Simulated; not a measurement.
**Li_Si (−2) in a 72-atom cell of SiO2 (P3_121)**

How does the lattice of SiO2 (P3_121) respond to Li_Si at charge −2, and which states lie at the filling edge? The model is a cell of 72 host atoms with 1 Si taken out and 1 Li put in.

Main program and level: unnamed code; plane-wave PAW DFT, r2SCAN; relaxation and single points of a defect supercell at fixed charge in a uniform background.

**1. The starting structure**

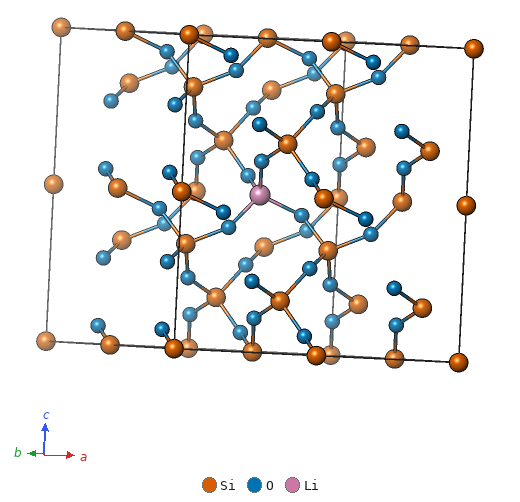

Start, viewed slightly off an axis; silicon orange, oxygen blue, lithium pink. Bonds to atoms that aren't drawn are left out. Some periodic images of atoms are drawn too.

The cell holds 72 atoms: 23 Si, 48 O and 1 Li. Cell: a = 9.842 Å, b = 9.842 Å, c = 10.833 Å, α = 90.0°, β = 90.0°, γ = 120.0°. It derives from SiO2 (space group P3_121). Nearest the centre at fractional (0.266, 0.266, 0.500): Li10 at 0.00 Å, O9 at 1.61 Å, O14 at 1.61 Å, O16 at 1.62 Å, O4 at 1.62 Å, Si30 at 3.06 Å, Si38 at 3.06 Å, Si12 at 3.06 Å. The cell carries charge −2.

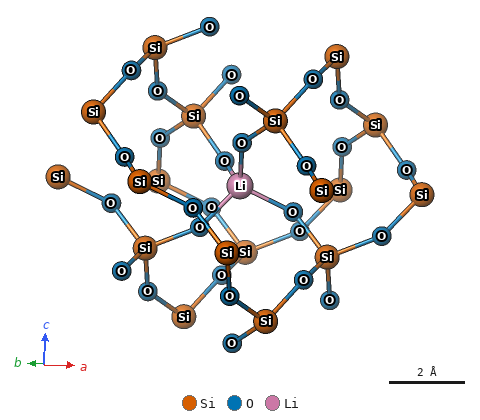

The atoms within 5 Å of the centre.

The host's dielectric constants go in as inputs: (2.49, 2.49, 2.52) for the electrons alone, (4.64, 4.64, 4.86) with the ions, computed on the host (DFPT, PBEsol, on the r2SCAN cell), and a cell off the functional's own equilibrium shifts the ionic part.

The cell's shortest repeat is 9.8 Å.

Spin is on, and the cell's moment is fixed at 1 μB.

**2. Geometry, r2SCAN**

Random displacements of about 0.05 Å break the site symmetry at the start, so that the relaxation can reach a distorted minimum if there is one. Forces are taken at one point at (¼, ¼, ¼). The cell holds 2 electrons more than the neutral one, with a uniform background that keeps it neutral on the whole. The electron count is odd, so at least one spin is unpaired; this run locks the moment at 1 μB.

The input, qm2_M1.relax/input.yaml:

```yaml
crystal:
  lattice:
    - [9.84220413, 0.0, 0.0]
    - [-4.92110207, 8.52359881, 0.0]
    - [0.0, 0.0, 10.83306953]
  atoms:
    - { symbol: Si, position: [0.26551436, 0.26551436, 0.0] }
    - { symbol: Si, position: [0.0, 0.23448564, 0.33333333] }
    - { symbol: Si, position: [0.23448564, 0.0, 0.16666667] }
    - { symbol: O, position: [0.13451903, 0.2066065, 0.39229212] }
    - { symbol: O, position: [0.2933935, 0.42791253, 0.05895878] }
    - { symbol: O, position: [0.07208747, 0.36548097, 0.22562545] }
    - { symbol: O, position: [0.2066065, 0.13451903, 0.10770788] }
    - { symbol: O, position: [0.36548097, 0.07208747, 0.27437455] }
    - { symbol: O, position: [0.42791253, 0.2933935, 0.44104122] }
    - { symbol: Li, position: [0.26551436, 0.26551436, 0.5] }
    - { symbol: Si, position: [0.0, 0.23448564, 0.83333333] }
    - { symbol: Si, position: [0.23448564, 0.0, 0.66666667] }
    - { symbol: O, position: [0.13451903, 0.2066065, 0.89229212] }
    - { symbol: O, position: [0.2933935, 0.42791253, 0.55895878] }
    - { symbol: O, position: [0.07208747, 0.36548097, 0.72562545] }
    - { symbol: O, position: [0.2066065, 0.13451903, 0.60770788] }
    - { symbol: O, position: [0.36548097, 0.07208747, 0.77437455] }
    - { symbol: O, position: [0.42791253, 0.2933935, 0.94104122] }
    - { symbol: Si, position: [0.26551436, 0.76551436, 0.0] }
    - { symbol: Si, position: [0.0, 0.73448564, 0.33333333] }
    - { symbol: Si, position: [0.23448564, 0.5, 0.16666667] }
    - { symbol: O, position: [0.13451903, 0.7066065, 0.39229212] }
    - { symbol: O, position: [0.2933935, 0.92791253, 0.05895878] }
    - { symbol: O, position: [0.07208747, 0.86548097, 0.22562545] }
    - { symbol: O, position: [0.2066065, 0.63451903, 0.10770788] }
    - { symbol: O, position: [0.36548097, 0.57208747, 0.27437455] }
    - { symbol: O, position: [0.42791253, 0.7933935, 0.44104122] }
    - { symbol: Si, position: [0.26551436, 0.76551436, 0.5] }
    - { symbol: Si, position: [0.0, 0.73448564, 0.83333333] }
    - { symbol: Si, position: [0.23448564, 0.5, 0.66666667] }
    - { symbol: O, position: [0.13451903, 0.7066065, 0.89229212] }
    - { symbol: O, position: [0.2933935, 0.92791253, 0.55895878] }
    - { symbol: O, position: [0.07208747, 0.86548097, 0.72562545] }
    - { symbol: O, position: [0.2066065, 0.63451903, 0.60770788] }
    - { symbol: O, position: [0.36548097, 0.57208747, 0.77437455] }
    - { symbol: O, position: [0.42791253, 0.7933935, 0.94104122] }
    - { symbol: Si, position: [0.76551436, 0.26551436, 0.0] }
    - { symbol: Si, position: [0.5, 0.23448564, 0.33333333] }
    - { symbol: Si, position: [0.73448564, 0.0, 0.16666667] }
    - { symbol: O, position: [0.63451903, 0.2066065, 0.39229212] }
    - { symbol: O, position: [0.7933935, 0.42791253, 0.05895878] }
    - { symbol: O, position: [0.57208747, 0.36548097, 0.22562545] }
    - { symbol: O, position: [0.7066065, 0.13451903, 0.10770788] }
    - { symbol: O, position: [0.86548097, 0.07208747, 0.27437455] }
    - { symbol: O, position: [0.92791253, 0.2933935, 0.44104122] }
    - { symbol: Si, position: [0.76551436, 0.26551436, 0.5] }
    - { symbol: Si, position: [0.5, 0.23448564, 0.83333333] }
    - { symbol: Si, position: [0.73448564, 0.0, 0.66666667] }
    - { symbol: O, position: [0.63451903, 0.2066065, 0.89229212] }
    - { symbol: O, position: [0.7933935, 0.42791253, 0.55895878] }
    - { symbol: O, position: [0.57208747, 0.36548097, 0.72562545] }
    - { symbol: O, position: [0.7066065, 0.13451903, 0.60770788] }
    - { symbol: O, position: [0.86548097, 0.07208747, 0.77437455] }
    - { symbol: O, position: [0.92791253, 0.2933935, 0.94104122] }
    - { symbol: Si, position: [0.76551436, 0.76551436, 0.0] }
    - { symbol: Si, position: [0.5, 0.73448564, 0.33333333] }
    - { symbol: Si, position: [0.73448564, 0.5, 0.16666667] }
    - { symbol: O, position: [0.63451903, 0.7066065, 0.39229212] }
    - { symbol: O, position: [0.7933935, 0.92791253, 0.05895878] }
    - { symbol: O, position: [0.57208747, 0.86548097, 0.22562545] }
    - { symbol: O, position: [0.7066065, 0.63451903, 0.10770788] }
    - { symbol: O, position: [0.86548097, 0.57208747, 0.27437455] }
    - { symbol: O, position: [0.92791253, 0.7933935, 0.44104122] }
    - { symbol: Si, position: [0.76551436, 0.76551436, 0.5] }
    - { symbol: Si, position: [0.5, 0.73448564, 0.83333333] }
    - { symbol: Si, position: [0.73448564, 0.5, 0.66666667] }
    - { symbol: O, position: [0.63451903, 0.7066065, 0.89229212] }
    - { symbol: O, position: [0.7933935, 0.92791253, 0.55895878] }
    - { symbol: O, position: [0.57208747, 0.86548097, 0.72562545] }
    - { symbol: O, position: [0.7066065, 0.63451903, 0.60770788] }
    - { symbol: O, position: [0.86548097, 0.57208747, 0.77437455] }
    - { symbol: O, position: [0.92791253, 0.7933935, 0.94104122] }
  host:
    repeats: [2, 2, 2]
    atoms:
      - { symbol: Si, position: [0.53102872, 0.53102872, 0.0] }
      - { symbol: Si, position: [0.0, 0.46897128, 0.66666667] }
      # ... 7 more atoms of the perfect host
total_charge: -2
basis:
  ecutwfc: 500
  xc_grid: 2
hamiltonian:
  xc: r2scan
  pseudopotentials: { kind: paw, paw: { folder: soft_1 } }
kpoints:
  mp_grid: { grid: [1, 1, 1], shift: [0.25, 0.25, 0.25] }
magnetization:
  spin_polarized: true
  initial_magnetization: 1
  spin_locking: { lock_magnetization: hard }
scf:
  occupations: { method: fixed }
  max_iter: 100
output:
  forces: true
  charged_corrections:
    epsilon: [2.49, 2.49, 2.52]
    static_epsilon: [4.64, 4.64, 4.86]
    defect_position: [0.265514, 0.265514, 0.5]
relax:
  f_tol: 0.02
  max_steps: 80
  random_displacement: { amplitude: 0.05, seed: 3976 }
checkpoint:
  write: "../qm2_M1.relax.run"
  compress: false
  write_wavefunctions: true
  write_every: 100000
```

Started as:

```bash
$ dft run input.yaml --threads 4 --pin off --max-ram 15073MiB --backend cpu --events-out ev --progress --plain --runs-dir out
```

Numbers of over 12 decimals in the logs are rounded to 6 here.

The program printed:

```text
[... repeated set-up lines and file paths are left out, and long positions are rounded to six places ...]
Warning: This run holds its total moment fixed (magnetization.spin_locking.lock_magnetization: hard) and mixes its density by anderson or broyden (scf.mixing.algorithm, typed or taken by auto). [...]
Engine: dft, aarch64-unknown-linux-gnu
Pseudopotentials: kind: paw
Pseudopotential: Si, paw, valence charge 4, recommended cutoff 500 eV (meta_gga), soft_1/Si.paw
Pseudopotential: O, paw, valence charge 6, recommended cutoff 500 eV (meta_gga), soft_1/O.paw
Pseudopotential: Li, paw, valence charge 3, recommended cutoff 500 eV (meta_gga), soft_1/Li.paw
Functional definition: r2SCAN
  parameter k0 = 0.174
  parameter k1 = 0.065
  parameter a1 = 4.9479
  exchange = r2scan_x(k0 = k0, k1 = k1, a1 = a1)
  correlation = r2scan_c
Crystal: 72 atoms, lattice volume = 908.797 Å³
Basis set: ecut = 500 eV, 23025 PW (Γ), exchange–correlation on 144×144×160 points (8 copies of the dense FFT grid, shifted against one another)
Bands: 265, of which v1, the nominal top of the filled ones, is band 193 counted from 1 (192 counted from 0)
Symmetry: 1 space group operations
k-points: 1
Non-local potential: Si, projectors of the file, l = 0: 2, l = 1: 2, l = 2: 1
Non-local potential: O, projectors of the file, l = 0: 2, l = 1: 2, l = 2: 1
Non-local potential: Li, projectors of the file, l = 0: 3, l = 1: 2, l = 2: 1
PAW form: soft (Blöchl's): semilocal exchange-correlation on the pseudo side does not see the compensation charge
PAW frozen core: Si, regenerated for the run's functional (the file was generated under x = pbe(κ = 0.804, μ = 0.219515), c = pbe(β = 0.066725))
PAW frozen core: O, regenerated for the run's functional (the file was generated under x = pbe(κ = 0.804, μ = 0.219515), c = pbe(β = 0.066725))
PAW one-centre angular grid: Si, 302 points (default); XC on 160 Gauss nodes
PAW one-centre angular grid: O, 302 points (default); XC on 160 Gauss nodes
PAW one-centre angular grid: Li, 302 points (default); XC on 295 of its mesh's 2161 points in the sphere
Initial density: superposition of atomic densities (chi_scale 0.1, normalization cell, long waves kept (reshape's long-wave potential 0.05 eV rms))
Starting moments: Σ|m| = 1 μB on 72 of 72 sites
Initial wavefunctions: pseudopotential atomic-orbital guess
Functional: x = r2scan, c = r2scan; τ floored in thin density (d = 2e-4 eV/Å³)
SCF iter   1: F=—  HF=-42292.777214 eV  |F-HF|=—  |Δ(HF+E_count)|=         —  Δρ=6.18e-2 (↑6.18e-2 ↓6.07e-2)  dr2=1.36e2  dr2_τ=3.87e0  dr2_m=1.59e-1  M=1.000 μB ∫|m|=1.028 μB  β_m=1.20  ethr=3.10e-3  ⟨swp⟩=5.0  Hψ=1722  notcnv=0  defer=140
preconditioner: auto → Resta (q_TF=auto, 2.364 Å⁻¹)  ε∞=2.6  [insulator: Δε(μ)=0.084 eV  Ē_g=19.021 eV  n_scr=212 (ndim 8)  ℏωp=24.1 eV  f_vac=0.004  ε∞_Penn≈2.6]
spin=Collinear: Resta preconditioning applied to the charge; magnetization (m = ρ↑ − ρ↓) channel mixes plain (no charge-response kernel on spin).
SCF iter   2: F=—  HF=-42268.009822 eV  |F-HF|=—  |Δ(HF+E_count)|=    2.48e1  Δρ=3.17e-2 (↑3.06e-2 ↓3.17e-2)  dr2=3.53e1  dr2_τ=4.04e-1  dr2_m=1.73e-1  M=1.000 μB ∫|m|=1.181 μB  β_m=1.20  ethr=3.10e-3  ⟨swp⟩=3.0  Hψ=943  notcnv=0  defer=140  κ⁻¹=1.0e0(r=1)
SCF iter   3: F=—  HF=-42265.407657 eV  |F-HF|=—  |Δ(HF+E_count)|=    2.60e0  Δρ=1.68e-2 (↑1.68e-2 ↓1.68e-2)  dr2=6.10e0  dr2_τ=9.84e-2  dr2_m=8.26e-2  M=1.000 μB ∫|m|=1.181 μB  β_m=1.20  ethr=3.10e-3  ⟨swp⟩=3.0  Hψ=912  notcnv=0  defer=139  κ⁻¹=7.3e-2(r=2)
SCF iter   4: F=—  HF=-42266.052237 eV  |F-HF|=—  |Δ(HF+E_count)|=   6.45e-1  Δρ=1.99e-2 (↑1.06e-2 ↓1.99e-2)  dr2=5.09e0  dr2_τ=1.16e-1  dr2_m=6.49e-1  M=1.000 μB ∫|m|=1.204 μB  β_m=1.20  ethr=1.58e-3  ⟨swp⟩=2.0  Hψ=842  notcnv=0  defer=141  κ⁻¹=5.7e-2(r=3)
SCF iter   5: F=—  HF=-42266.082483 eV  |F-HF|=—  |Δ(HF+E_count)|=   3.02e-2  Δρ=1.33e-2 (↑9.22e-3 ↓1.33e-2)  dr2=2.94e0  dr2_τ=4.92e-2  dr2_m=1.55e-1  M=1.000 μB ∫|m|=1.168 μB  β_m=1.20  ethr=1.32e-3  ⟨swp⟩=2.0  Hψ=763  notcnv=0  defer=141  κ⁻¹=4.6e-3(r=4)
SCF iter   6: F=—  HF=-42266.257833 eV  |F-HF|=—  |Δ(HF+E_count)|=   1.75e-1  Δρ=1.53e-2 (↑4.42e-3 ↓1.53e-2)  dr2=2.70e0  dr2_τ=6.20e-2  dr2_m=4.82e-1  M=1.000 μB ∫|m|=1.208 μB  β_m=1.20  ethr=7.64e-4  ⟨swp⟩=2.5  Hψ=767  notcnv=0  defer=141  κ⁻¹=2.6e-3(r=5)
SCF iter   7: F=—  HF=-42266.255325 eV  |F-HF|=—  |Δ(HF+E_count)|=   2.51e-3  Δρ=1.01e-2 (↑1.75e-3 ↓1.01e-2)  dr2=1.15e0  dr2_τ=2.45e-2  dr2_m=2.11e-1  M=1.000 μB ∫|m|=1.186 μB  β_m=1.20  ethr=7.02e-4  ⟨swp⟩=2.0  Hψ=628  notcnv=0  defer=141  κ⁻¹=1.4e-3(r=6)
SCF iter   8: F=—  HF=-42266.235627 eV  |F-HF|=—  |Δ(HF+E_count)|=   1.97e-2  Δρ=6.63e-3 (↑1.13e-3 ↓6.63e-3)  dr2=5.54e-1  dr2_τ=9.16e-3  dr2_m=8.56e-2  M=1.000 μB ∫|m|=1.146 μB  β_m=1.20  ethr=3.00e-4  ⟨swp⟩=2.0  Hψ=627  notcnv=0  defer=141  κ⁻¹=4.1e-4(r=7)
SCF iter   9: F=—  HF=-42266.212987 eV  |F-HF|=—  |Δ(HF+E_count)|=   2.26e-2  Δρ=2.89e-3 (↑9.48e-4 ↓2.89e-3)  dr2=1.18e-1  dr2_τ=1.65e-3  dr2_m=1.52e-2  M=1.000 μB ∫|m|=1.129 μB  β_m=1.20  ethr=1.44e-4  ⟨swp⟩=2.0  Hψ=623  notcnv=0  defer=139  κ⁻¹=2.6e-4(r=8)
[...]
relax step   7: F+E_penalty+E_count = -42270.73575406 eV  Δ(F+E_penalty+E_count) = -6.937e-4 eV  max|allowed force component| = 2.297e-2 eV/Å  Δτ_max = 0.0078 Å  (16 SCF iters, accepted)
[...]
relax step   8: F+E_penalty+E_count = -42270.73592102 eV  Δ(F+E_penalty+E_count) = -1.670e-4 eV  max|allowed force component| = 1.827e-2 eV/Å  Δτ_max = 0.0071 Å  (14 SCF iters, accepted)
NSCF: frozen V_eff on 1 k-points
the band table was solved once a step of the walk had ended and its energy, with any forces and stress, was formed, with the checks that follow a solve (2885 applications of the Hamiltonian). They found nothing against the state; [...]
iter 1 solved again at ethr=2.27e-12 eV; its pass at ethr=3.10e-3 eV (dr2=8.74e-9 eV) is discarded
SCF iter   1: F=—  HF=-42270.735921 eV  |F-HF|=—  |Δ(HF+E_count)|=         —  Δρ=6.45e-7 (↑5.67e-7 ↓6.45e-7)  dr2=8.78e-9  dr2_τ=1.64e-10  dr2_m=4.62e-10  M=1.000 μB ∫|m|=1.131 μB  β_m=1.20  ethr=2.27e-12  ⟨swp⟩=2.5  Hψ=1821  notcnv=0
SCF iter   2: F=-42270.735921 eV  HF=-42270.735921 eV  |F-HF|=2.52e-9  |Δ(HF+E_count)|=   2.08e-9  Δρ=5.14e-7 (↑4.03e-7 ↓5.14e-7)  dr2=4.49e-9  dr2_τ=1.12e-10  dr2_m=4.24e-10  M=1.000 μB ∫|m|=1.131 μB  ethr=2.27e-12  ⟨swp⟩=2.0  Hψ=878  notcnv=0
SCF 9 converged in 2 iterations: F = -42270.735921 eV  dr2 = 4.49e-9
NSCF: frozen V_eff on 1 k-points
the band table was solved once a step of the walk had ended and its energy, with any forces and stress, was formed, with the checks that follow a solve (1856 applications of the Hamiltonian). They found nothing against the state; [...]
SCF converged after 2 iterations
Stability not checked: this state was not tested for a lower state beside it, because the mixer in use, unlike msr1, does not test its closes by its own steps (another_mixer; see scf.mixing.algorithm and scf.lower_state_search)
Magnetization: 1.0000 μB (193.0000 up, 192.0000 down)
Absolute magnetization: 1.1318 μB (∫|ρ↑−ρ↓|, with the PAW one-centre terms)
Spin contamination: 0.0049 ħ² per cell (⟨S²⟩ above its minimum at these occupations)
Per-site moments (μB) at R_I (Å): [(-7.054834639338645e-6, 0.664396), (-0.000797284, 0.647304), (-2.3300176957277032e-5, 0.660735), [... 69 left out ...]
Free energy (F): -42270.735921 eV
Harris-Foulkes:  -42270.735921 eV  (|F-HF|=2.52e-9)
Internal energy: -42270.735921 eV  (E = F + TS)
E sigma→0 (E₀):  -42270.735921 eV
Fermi energy:    3.469022 (↑ 3.057038, ↓ 3.469022) eV
--- Per-component energies (eV) ---
  E_band       = -2028.127550
  E_kinetic    = 9388.269887
  E_local      = -23463.921652  (includes V_loc(G=0)·N_el)
  E_nonlocal   = 2957.354290
  E_hartree    = 8597.198953
  E_xc         = -4693.113446
  E_vxc        = -6206.786729  (∫ρ·V_xc dr)
  E_paw        = -19909.287422  (= ΣΔE_a)
  E_vpaw       = -2286.778524  (= ΣTr[D̂ρ^β])
  E_aug_tail   = 0.013672  (compensation charges beyond the density's cutoff)
  E_vtau       = 389.323658  (kinetic-family band-sum trace: ∫τ·v_τ [+ j·A + Jᵃ·Aᵃ] dr)
  E_ewald      = -15143.959068
  E_core_change = -3.291135  (= ΣΔE_core)
  E_smearing   = -0.000000  (= −TS)
  E_closure    = 0.000000  (closes the sum)
  E_deformation_potential = -23.507704  (in the stress; not in F)
  Σ components = -42270.735921   (vs F -42270.735921, Δ=0.00e0)
--- Forces (eV/Å), atoms counted from 1 ---
  atom   1  Si     0.00397631     0.00220955     0.00148231
  atom   2  Si    -0.01657632     0.00284203    -0.00797985
  [... 1 atom left out ...]
  atom   4  O      0.00965636    -0.00640759    -0.00013991
  [... 4 atoms left out ...]
  atom   9  O     -0.00113233     0.00414231    -0.00047067
  atom  10  Li     0.00668501     0.00638755     0.00092781
  [... 1 atom left out ...]
  atom  12  Si     0.01350415    -0.01388341     0.00937199
  [... 1 atom left out ...]
  atom  14  O      0.00210835     0.00601144     0.00739623
  [... 1 atom left out ...]
  atom  16  O     -0.01151169     0.00581697    -0.00107962
  [... 13 atoms left out ...]
  atom  30  Si     0.00944879    -0.00722291    -0.00973575
  [... 1 atom left out ...]
  atom  32  O      0.00596313    -0.00546279    -0.00654971
  [... 5 atoms left out ...]
  atom  38  Si    -0.01084659    -0.00020320     0.00195547
  [... 34 atoms left out ...]
  max |Σ_I F_I| component: 1.15e-3 eV/Å
--- Charged-cell corrections in eV (Makov–Payne, q = -2.000 e, ε = [4.640, 4.640, 4.860]) ---
  F (periodic)     = -42270.735921  (uncorrected; the corrections below are reported, never added to it)
  E_corr1          = +1.791898  (monopole, q²α_M/2ε̄L, of the cell on which ε is isotropic)
  F Makov-Payne    = -42268.944023  (F + E_corr1; no measured alignment; for a localised charge, not one spread in a band: unchecked)
  no potential alignment in this run, which stands beside a crystal: run the host's input off dft write-host-input, and read the two finished runs by dft place-levels (neither reads a slab, a wire or a sheet, whose cell leaves a vacuum)
--- Band table (eV) ---
  k-point 0 ↑: bands = ["-38.2032", "-18.5570", "-18.3889", "-18.3609", [... 257 left out ...] "14.7783", "14.8320", "14.8872", "14.9234"]
  k-point 0 ↓: bands = ["-38.2077", "-18.5561", "-18.3879", "-18.3595", [... 257 left out ...] "14.7873", "14.8463", "14.9012", "14.9365"]
--- Relaxed structure (8 steps of the walk, 8 accepted, 0 SCFs on fresh bases) ---
  F+E_penalty+E_count = -42270.73592102 eV   max|allowed force component| = 1.827e-2 eV/Å
  atoms:
    - { symbol: Si, position: [0.269529, 0.268931, -0.000128] }
    - { symbol: Si, position: [0.009893, 0.224368, 0.331923] }
    [... 1 atom left out ...]
    - { symbol: O, position: [0.144867, 0.191217, 0.368593] }
    [... 4 atoms left out ...]
    - { symbol: O, position: [0.473819, 0.307154, 0.454104] }
    - { symbol: Li, position: [0.282948, 0.282293, 0.499859] }
    [... 1 atom left out ...]
    - { symbol: Si, position: [0.224986, 0.009212, 0.667919] }
    [... 1 atom left out ...]
    - { symbol: O, position: [0.307522, 0.472998, 0.545597] }
    [... 1 atom left out ...]
    - { symbol: O, position: [0.191896, 0.144214, 0.631195] }
    [... 13 atoms left out ...]
    - { symbol: Si, position: [0.237236, 0.512325, 0.660199] }
    [... 1 atom left out ...]
    - { symbol: O, position: [0.285256, 0.940001, 0.556075] }
    [... 5 atoms left out ...]
    - { symbol: Si, position: [0.513110, 0.236790, 0.339554] }
    [... 34 atoms left out ...]
```

Run time: 8.7 min. Hardware: 4 threads of Arm Neoverse V1, shared host; peak memory 3.6 GiB; 34 min of CPU time.

(Part 1 of 2 ends here.)

[Logs are printed without paths, hosts, clocks, repeated set-up lines and the standing remarks that a program may print on its own settings, such as how far it seeks lower states.]

[Hosts, paths, dates, database ids (printed as entryN), source tags and the programs' standing remarks are cut or masked in the printed files.]

[A defect's name tells the site on which it was built; relaxed atoms can leave that site.]

[For some hosts the program warned that the k-mesh of the response run may be too coarse for force constants and the static dielectric constant; such warnings are not shown here.]
